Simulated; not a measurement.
# Formation energy of O_i in HfO₂

An O interstitial, placed in a void with 6 neighbours (O_i) in HfO₂ (P2₁/c), in a supercell of 96 atoms. The energies are r²SCAN results of an electronic-structure code. Zero on the horizontal axis is the valence edge.

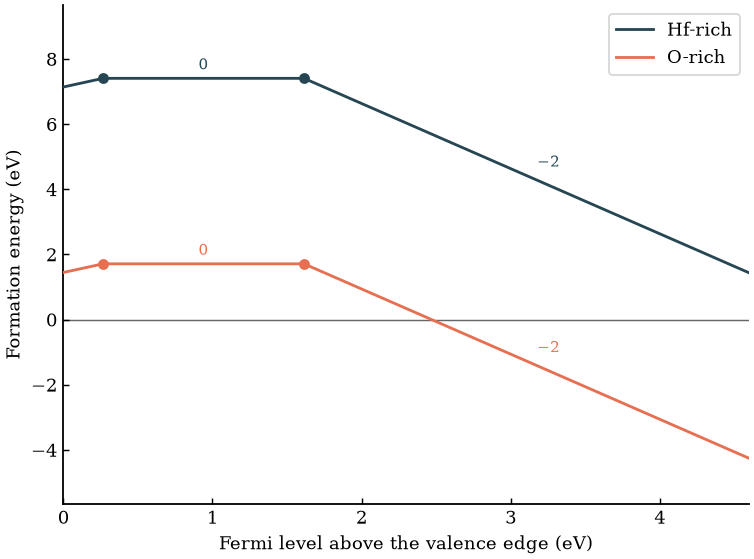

As the Fermi level rises through the gap, the lowest state goes +1 → 0 → −2. The transition levels are ε(+1/0) = 0.27 eV and ε(0/−2) = 1.61 eV, counted from the valence edge. −1 is never the lowest state: the defect goes from 0 straight to −2, which is called negative-U behaviour. Going from Hf-rich to O-rich conditions lowers all formation energies by 5.69 eV and leaves the transition levels where they are. Under O-rich conditions the energy falls below zero for some positions of the Fermi level, where the crystal would take up the defect by itself. Each limit is set by that element alone; where another compound of these elements is stable, the true range is narrower. Charge states from +1 to −2 were run. Only this site was run; in some charge states another one may be lower. The corrections for finite cell size reach 0.18 eV. The gap is 4.60 eV in r²SCAN, as a rule still less than the measured one.

Unless a measurement is named, the values are calculated.

Wall times in the study that this comes from, which may hold more runs than are used here, on shared hosts:

| run | level | formula | atoms | charge | k-mesh | cutoff | hardware | runs | wall time |
| --- | --- | --- | --- | --- | --- | --- | --- | --- | --- |
| cell relaxation | r2SCAN | HfO2 | 12 | 0 | 6×6×6 | 500 eV | 1 × NVIDIA GB200 with 32 threads of Arm Neoverse V2 | 1 | 6.6 s |
| relaxation of atoms | r2SCAN | HfO2 | 96 | 0 | 1×1×1 | 500 eV | 1 × NVIDIA GB200 with 32 threads of Arm Neoverse V2 | 2 | 2.6 to 4.5 s each |
| SCF | r2SCAN | HfO2 | 12 | 0 | 6×6×6 | 500 eV | 1 × NVIDIA GB200 with 32 threads of Arm Neoverse V2 | 1 | 2.8 s |
| SCF | r2SCAN | HfO2 | 96 | 0 | 1×1×1 | 500 eV | 1 × NVIDIA GB200 with 32 threads of Arm Neoverse V2 | 1 | 2 s |
| relaxation of atoms | r2SCAN | Hf32O65 | 97 | -2 to 0 | 1×1×1 | 500 eV | 1 × NVIDIA GB200 with 32 threads of Arm Neoverse V2 | 2 | 8.4 to 15 s each |
| relaxation of atoms | r2SCAN, spin-polarised | Hf32O65 | 97 | -2 to +1 | 1×1×1 | 500 eV | 1 × NVIDIA GB200 with 32 threads of Arm Neoverse V2 | 4 | 11 to 24 s each |
| relaxation of atoms | r2SCAN | HfO2 | 24 | 0 | 1×2×2 | 500 eV | 1 × NVIDIA GB200 with 32 threads of Arm Neoverse V2 | 1 | 3 s |
| SCF, from a saved state | r2SCAN | Hf32O65 | 97 | -2 to 0 | 2×2×2 | 500 eV | 1 × NVIDIA GB200 with 32 threads of Arm Neoverse V2 | 2 | 5.6 to 5.7 s each |
| SCF and fields at the nuclei, from a saved state | r2SCAN, spin-polarised | Hf32O65 | 97 | -2 to +1 | 2×2×2 | 500 eV | 1 × NVIDIA GB200 with 32 threads of Arm Neoverse V2 | 4 | 14 to 15 s each |
| SCF and bands | r2SCAN | HfO2 | 24 | 0 | 2×4×4 | 500 eV | 1 × NVIDIA GB200 with 32 threads of Arm Neoverse V2 | 1 | 6.3 s |
| place-levels (post-processing) | r2SCAN | Hf32O65 | 97 | 0 | – | – | 32 threads of Arm Neoverse V2 | 1 | 0.4 s |

Each time is that of one step. Some steps read the files of earlier runs, which need not all be listed here.
